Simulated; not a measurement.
**Al15InN16: field-gradient calculation (part 1 of 2)**

The run: field-gradient calculation of Al15InN16 (defect cell, 32 atoms in the cell). Method and program: DFT, PBE, plane waves, PAW, Ueff = 20 eV on In p, no spin polarisation.

The structure derives from an entry of the Crystallography Open Database. Some settings of this run were made unusual or wrong on purpose. Figures and captions count atoms from 1; the log counts them from 0 in places.

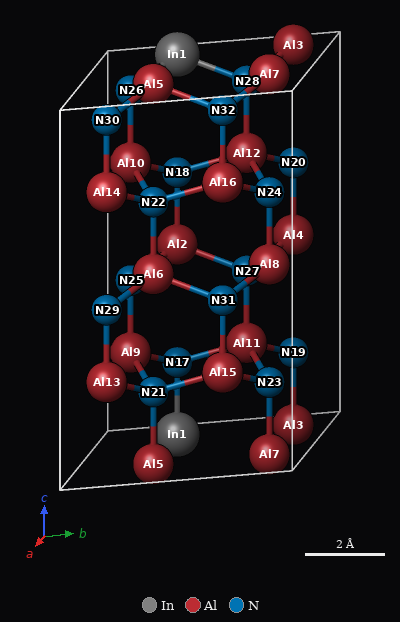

*The structure (ball-and-stick view of the cell of the calculation, seen slightly off an axis; atoms are numbered from 1 in the order of the input).*

Near neighbours in the crystal (not all of them lie inside the picture): In has 4 N at 1.89 Å; Al has 4 N at 1.89 Å; N has 3 Al at 1.89 Å and 1 In at 1.89 Å; N has 4 Al at 1.89 Å.

### The input
```yaml
crystal:
  lattice:
    - [6.226, 0.0, 0.0]
    - [-3.113, 5.391874164, 0.0]
    - [0.0, 0.0, 9.962]
  atoms:
    - { symbol: In, position: [0.1666666666, 0.3333333334, 0.0] }
    - { symbol: Al, position: [0.1666666666, 0.3333333334, 0.5] }
    - { symbol: Al, position: [0.1666666666, 0.8333333334, 0.0] }
    - { symbol: Al, position: [0.1666666666, 0.8333333334, 0.5] }
    - { symbol: Al, position: [0.6666666666, 0.3333333334, 0.0] }
    - { symbol: Al, position: [0.6666666666, 0.3333333334, 0.5] }
    - { symbol: Al, position: [0.6666666666, 0.8333333334, 0.0] }
    - { symbol: Al, position: [0.6666666666, 0.8333333334, 0.5] }
    - { symbol: Al, position: [0.3333333334, 0.1666666666, 0.25] }
    - { symbol: Al, position: [0.3333333334, 0.1666666666, 0.75] }
    - { symbol: Al, position: [0.3333333334, 0.6666666666, 0.25] }
    - { symbol: Al, position: [0.3333333334, 0.6666666666, 0.75] }
    - { symbol: Al, position: [0.8333333334, 0.1666666666, 0.25] }
    - { symbol: Al, position: [0.8333333334, 0.1666666666, 0.75] }
    - { symbol: Al, position: [0.8333333334, 0.6666666666, 0.25] }
    - { symbol: Al, position: [0.8333333334, 0.6666666666, 0.75] }
    - { symbol: "N", position: [0.1666666666, 0.3333333334, 0.19] }
    - { symbol: "N", position: [0.1666666666, 0.3333333334, 0.69] }
    - { symbol: "N", position: [0.1666666666, 0.8333333334, 0.19] }
    - { symbol: "N", position: [0.1666666666, 0.8333333334, 0.69] }
    - { symbol: "N", position: [0.6666666666, 0.3333333334, 0.19] }
    - { symbol: "N", position: [0.6666666666, 0.3333333334, 0.69] }
    - { symbol: "N", position: [0.6666666666, 0.8333333334, 0.19] }
    - { symbol: "N", position: [0.6666666666, 0.8333333334, 0.69] }
    - { symbol: "N", position: [0.3333333334, 0.1666666666, 0.44] }
    - { symbol: "N", position: [0.3333333334, 0.1666666666, 0.94] }
    - { symbol: "N", position: [0.3333333334, 0.6666666666, 0.44] }
    - { symbol: "N", position: [0.3333333334, 0.6666666666, 0.94] }
    - { symbol: "N", position: [0.8333333334, 0.1666666666, 0.44] }
    - { symbol: "N", position: [0.8333333334, 0.1666666666, 0.94] }
    - { symbol: "N", position: [0.8333333334, 0.6666666666, 0.44] }
    - { symbol: "N", position: [0.8333333334, 0.6666666666, 0.94] }
kpoints:
  mp_grid: { grid: [4, 4, 2] }
scf:
  occupations: { method: fermi_dirac, width: 0.01 }
  max_iter: 100
hamiltonian:
  xc: pbe
  pseudopotentials: { kind: paw }
  hubbard: { sites: [{ species: In, l: p, u_eff: 20.0 }] }
output:
  forces: true
  stress: true
  populations: true
  efg:
    quadrupole_moments_barn: { In: 0.772, Al: 0.1466, "N": 0.02044 }
    contact_densities: true
```

Machine: 1 thread of Arm Neoverse V2, 128 GiB of memory available, shared host.

Run as:
```bash
dft run input.yaml --threads 1 --pin off --max-ram 3072MiB --backend cpu --events-out ev --progress --plain --runs-dir out
```

### The program's output
```
In: projections on atomic orbitals take those of the free atom [Kr] 4d10 5s2 5p1, of charge +0.00 (hamiltonian.pseudopotentials.projection_atoms); the dataset's partial waves leave at most 3.8e-6 of an orbital's norm unspanned inside its sphere
Al: projections on atomic orbitals take those of the free atom [Ne] 3s2 3p1, of charge +0.00 (hamiltonian.pseudopotentials.projection_atoms); the dataset's partial waves leave at most 3.3e-8 of an orbital's norm unspanned inside its sphere
N: projections on atomic orbitals take those of the free atom [He] 2s2 2p3, of charge +0.00 (hamiltonian.pseudopotentials.projection_atoms); the dataset's partial waves leave at most 9.3e-9 of an orbital's norm unspanned inside its sphere
In: output.efg is read without spin–orbit coupling, which moves field gradients at and beside such atoms by some per cent and up to a factor of two; PAW files take it under magnetization.noncollinear and magnetization.spin_orbit
Engine: dft, aarch64-unknown-linux-gnu
Pseudopotentials: kind: paw
Pseudopotential: In, paw, valence charge 13, recommended cutoff 420 eV (normal), In.paw
Pseudopotential: Al, paw, valence charge 3, recommended cutoff 420 eV (normal), Al.paw
Pseudopotential: N, paw, valence charge 5, recommended cutoff 420 eV (normal), N.paw
Functional definition: PBE
  parameter kappa = 0.804
  parameter beta = 0.06672455060314922
  exchange = pbe_x(kappa = kappa, mu = beta*pi^2/3)
  correlation = pbe_c(beta = beta)
Crystal: 32 atoms, lattice volume = 334.422 Å³
Basis set: ecut = 420 eV, 6537 PW (Γ), exchange–correlation on 90×90×144 points (8 copies of the dense FFT grid, shifted against one another)
Bands: 101, of which v1, the nominal top of the filled ones, is band 69 counted from 1 (68 counted from 0)
Symmetry: 6 space group operations
Space group: P3m1 (ITA 156), of the structure as read, at distance tolerance 6.9e-5 Å
k-points: 8 of 32 (time reversal used)
Non-local potential: In, projectors of the file, l = 0: 2, l = 1: 2, l = 2: 2, l = 3: 2
Non-local potential: Al, projectors of the file, l = 0: 2, l = 1: 2, l = 2: 1
Non-local potential: N, projectors of the file, l = 0: 2, l = 1: 2, l = 2: 1
PAW form: soft (Blöchl's): semilocal exchange-correlation on the pseudo side does not see the compensation charge
PAW one-centre angular grid: In, 590 points (default); XC on 64 Gauss nodes
PAW one-centre angular grid: Al, 110 points (default); XC on 64 Gauss nodes
PAW one-centre angular grid: N, 110 points (default); XC on 64 Gauss nodes
Initial density: superposition of atomic densities (chi_scale 0.1, normalization cell, long waves of neutral atoms under a Hubbard term (reshape's long-wave potential 0.37 eV rms, cloud 2.13 Å wide))
Initial wavefunctions: pseudopotential atomic-orbital guess
Functional: x = pbe(κ = 0.804, μ = 0.2195149727645171), c = pbe(β = 0.06672455060314922)
SCF iter   1: F=—  HF=-19857.350720 eV  |F-HF|=—  |Δ(HF+E_count)|=         —  Δρ=1.44e-1  dr2=8.26e1  ethr=3.10e-3  ⟨swp⟩=6.0  Hψ=3422  notcnv=0  defer=67
preconditioner: auto → Resta (q_TF=auto, 2.354 Å⁻¹)  ε∞=3.6  [insulator: Δε(μ)=5.147 eV  Ē_g=14.828 eV  σ=0.010 eV  W_gap=1.00  n_scr=72 (ndim 8)  ℏωp=23.9 eV  f_vac=0.000  D(μ)=0.00/eV (n_scr^D=0)  ε∞_Penn≈3.6]
SCF iter   2: F=—  HF=-19833.694687 eV  |F-HF|=—  |Δ(HF+E_count)|=    2.37e1  Δρ=4.65e-2  dr2=4.38e0  ethr=3.10e-3  ⟨swp⟩=3.1  Hψ=1842  notcnv=0  defer=200
SCF iter   3: F=—  HF=-19833.001451 eV  |F-HF|=—  |Δ(HF+E_count)|=   6.93e-1  Δρ=2.41e-2  dr2=1.20e0  ethr=3.10e-3  ⟨swp⟩=1.0  Hψ=936  notcnv=0  defer=200
SCF iter   4: F=—  HF=-19832.926631 eV  |F-HF|=—  |Δ(HF+E_count)|=   7.48e-2  Δρ=1.98e-3  dr2=1.19e-2  ethr=8.71e-4  ⟨swp⟩=2.0  Hψ=664  notcnv=0  defer=200
SCF iter   5: F=—  HF=-19832.935858 eV  |F-HF|=—  |Δ(HF+E_count)|=   9.23e-3  Δρ=8.80e-4  dr2=2.06e-3  ethr=8.60e-6  ⟨swp⟩=2.9  Hψ=1248  notcnv=0  defer=200
SCF iter   6: F=—  HF=-19832.937027 eV  |F-HF|=—  |Δ(HF+E_count)|=   1.17e-3  Δρ=3.78e-4  dr2=4.59e-4  ethr=1.49e-6  ⟨swp⟩=2.0  Hψ=1216  notcnv=0  defer=200
SCF iter   7: F=—  HF=-19832.937018 eV  |F-HF|=—  |Δ(HF+E_count)|=   9.72e-6  Δρ=8.73e-5  dr2=2.35e-5  ethr=3.33e-7  ⟨swp⟩=2.0  Hψ=1158  notcnv=0  defer=200
SCF iter   8: F=—  HF=-19832.936985 eV  |F-HF|=—  |Δ(HF+E_count)|=   3.27e-5  Δρ=2.58e-5  dr2=2.12e-6  ethr=1.71e-8  ⟨swp⟩=2.0  Hψ=1358  notcnv=0  defer=200
SCF iter   9: F=—  HF=-19832.936985 eV  |F-HF|=—  |Δ(HF+E_count)|=   4.43e-7  Δρ=1.25e-5  dr2=5.00e-7  ethr=1.53e-9  ⟨swp⟩=2.0  Hψ=1143  notcnv=0  defer=200
SCF iter  10: F=-19832.936985 eV  HF=-19832.936985 eV  |F-HF|=8.80e-10  |Δ(HF+E_count)|=   6.37e-8  Δρ=3.11e-6  dr2=2.25e-8  ethr=7.25e-11  ⟨swp⟩=15.8  Hψ=5332  notcnv=0
SCF 1 converged in 10 iterations: F = -19832.936985 eV  dr2 = 2.25e-8
  greatest PAW one-centre occupation: 0.988 electrons in one spin orbital (limit 2), on the In atom at site 0 (counted from 0), in its partial waves of l = 2
```

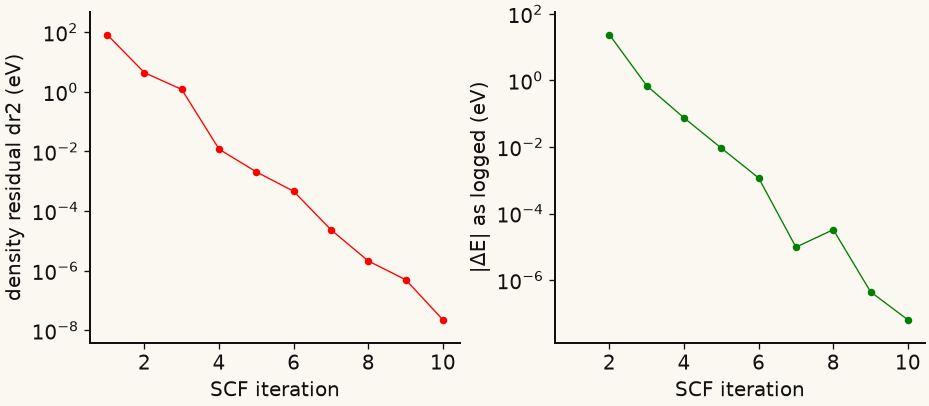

*Convergence of the self-consistent field: density residual dr2 and size of the energy change against the SCF iteration.*

The residual falls at every step.

```
SCF converged after 10 iterations
Free energy (F): -19832.936985 eV
Harris-Foulkes:  -19832.936985 eV  (|F-HF|=8.80e-10)
Internal energy: -19832.936985 eV  (E = F + TS)
E sigma→0 (E₀):  -19832.936985 eV
Fermi energy:    9.946270 eV
--- Per-component energies (eV) ---
  E_band       = 271.747306
  E_kinetic    = 2794.026581
  E_local      = -5266.696876  (includes V_loc(G=0)·N_el)
  E_nonlocal   = 1255.873827
  E_hartree    = 1983.470175
  E_xc         = -1810.406827
  E_vxc        = -1805.061253  (∫ρ·V_xc dr)
  E_hubbard    = 7.492179  (on-site DFT+U / exact-exchange correction)
  E_vhub       = 6.208312  (the Hubbard potential's part of the band-sum identity)
  E_paw        = -13216.378870  (= ΣΔE_a)
  E_vpaw       = -679.552507  (= ΣTr[D̂ρ^β])
  E_aug_tail   = 0.001585  (compensation charges beyond the density's cutoff)
  E_ewald      = -5580.318759
  E_smearing   = -0.000000  (= −TS)
  E_closure    = 0.000000  (closes the sum)
  Σ components = -19832.936985   (vs F -19832.936985, Δ=0.00e0)
--- Forces (eV/Å), atoms counted from 1 ---
  atom   1  In    -0.00000000    -0.00000000    -0.53960652
  atom   2  Al    -0.00000000    -0.00000000    -0.28070474
  atom   3  Al     0.72129227     0.41643828    -0.64654284
  atom   4  Al     0.01791538     0.01034345    -0.06762370
  atom   5  Al    -0.00000000    -0.83287657    -0.64654284
  atom   6  Al    -0.00000000    -0.02068690    -0.06762370
  atom   7  Al    -0.72129227     0.41643828    -0.64654284
  atom   8  Al    -0.01791538     0.01034345    -0.06762370
  atom   9  Al    -0.20346606     0.11747119     0.29984216
  atom  10  Al     0.42652853    -0.24625636    -0.00301419
  atom  11  Al     0.00000000    -0.23494237     0.29984216
  atom  12  Al     0.00000000     0.49251273    -0.00301419
  atom  13  Al     0.20346606     0.11747119     0.29984216
  atom  14  Al    -0.42652853    -0.24625636    -0.00301419
  atom  15  Al     0.00000000     0.00000000     0.05220389
  atom  16  Al     0.00000000     0.00000000    -0.31720281
  atom  17  N     -0.00000000    -0.00000000     6.99723007
  atom  18  N     -0.00000000    -0.00000000     0.34282443
  atom  19  N     -0.06361284    -0.03672689    -0.01129005
  atom  20  N     -0.08783693    -0.05071268     0.03235093
  atom  21  N     -0.00000000     0.07345379    -0.01129005
  atom  22  N     -0.00000000     0.10142535     0.03235093
  atom  23  N      0.06361284    -0.03672689    -0.01129005
  atom  24  N      0.08783693    -0.05071268     0.03235093
  atom  25  N      0.07119932    -0.04110695     0.14827554
  atom  26  N      5.40144263    -3.11852436    -1.95016133
  atom  27  N      0.00000000     0.08221390     0.14827554
  atom  28  N      0.00000000     6.23704872    -1.95016133
  atom  29  N     -0.07119932    -0.04110695     0.14827554
  atom  30  N     -5.40144263    -3.11852436    -1.95016133
  atom  31  N      0.00000000     0.00000000     0.02372421
  atom  32  N      0.00000000     0.00000000     0.31565488
  max |Σ_I F_I| component: 3.67e-4 eV/Å
--- Stress (GPa, compression-positive) ---
       12.343356       0.000000       0.000000
        0.000000      12.343356       0.000000
        0.000000       0.000000      13.826816
  P = ⅓ Tr σ = 12.8378 GPa (128.378 kbar)
```

Timing: the run behind this (32 atoms in its input) took 48 s of wall time on one thread of Arm Neoverse V2. The machine was shared, and the program was a development build.
